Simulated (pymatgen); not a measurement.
# Telling a substance by its powder lines

The powder pattern below belongs to one of these crystals of the rock salt type: SrO (a = 5.16 Å), LiF (a = 4.03 Å), MgO (a = 4.21 Å) or KCl (a = 6.29 Å). It was simulated for Mo Kα radiation (0.7107 Å). Which one?

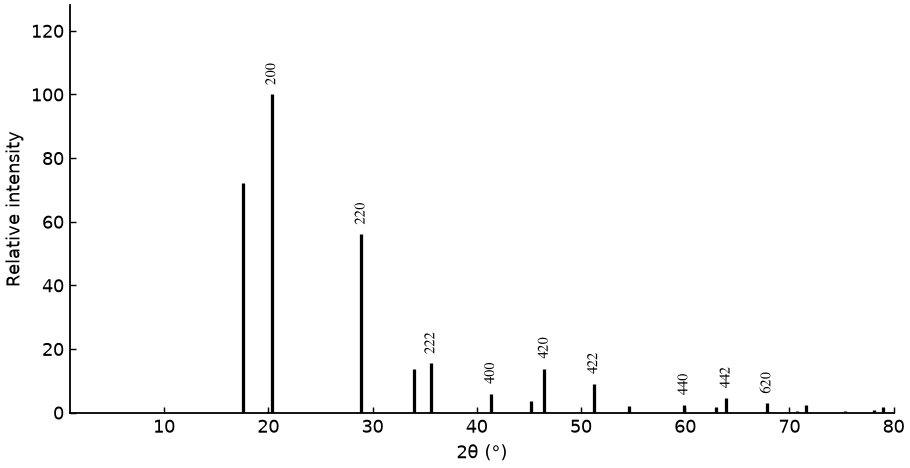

**Answer.** (220) stands at 2θ = 28.90°, so d = 0.7107 / (2 sin 14.450°) = 1.424 Å and a = d√8 = 4.03 Å. That is LiF.

Measured cost: 3.3 s on 1 thread of Arm Neoverse N1, shared host (pymatgen, X-ray powder pattern, LiF).
